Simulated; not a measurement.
# Atoms in CaI₂

CaI₂ in the trigonal space group P3̄m1, with a = 4.349 Å and c = 6.767 Å. This is the relaxed structure, by LDA.

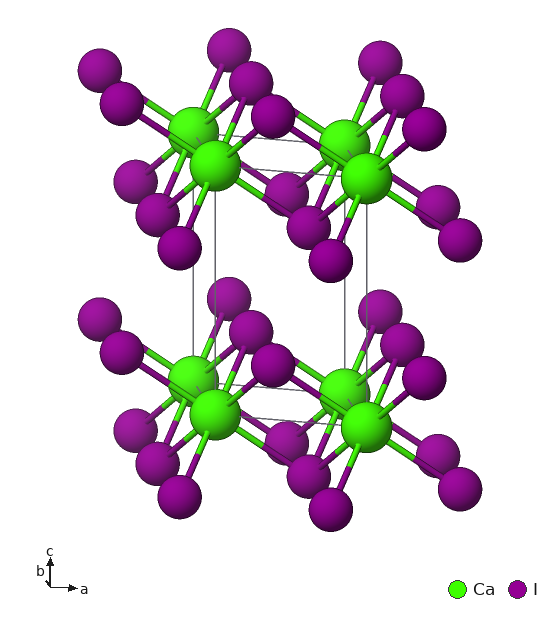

The frame is the conventional cell. Atoms beyond the cell are drawn where they complete the neighbours of those inside.

Around each Ca lie six I, at the corners of a regular octahedron, 3.06 Å away. The CaI₆ octahedra share edges with one another. Each I is bound to three Ca. The bonds drawn link the atoms into layers; none run from one layer to the next.

With 1 formula unit in a cell of 110.9 Å³ the density is 4.40 g/cm³.

Cost of the run (cell relaxation, LDA, CaI2, 3 atoms, k-mesh 6×6×4, cutoff 420 eV): 37 s of wall time on 4 threads of Intel Xeon at 2.50GHz (Skylake/Cascade Lake), shared host.
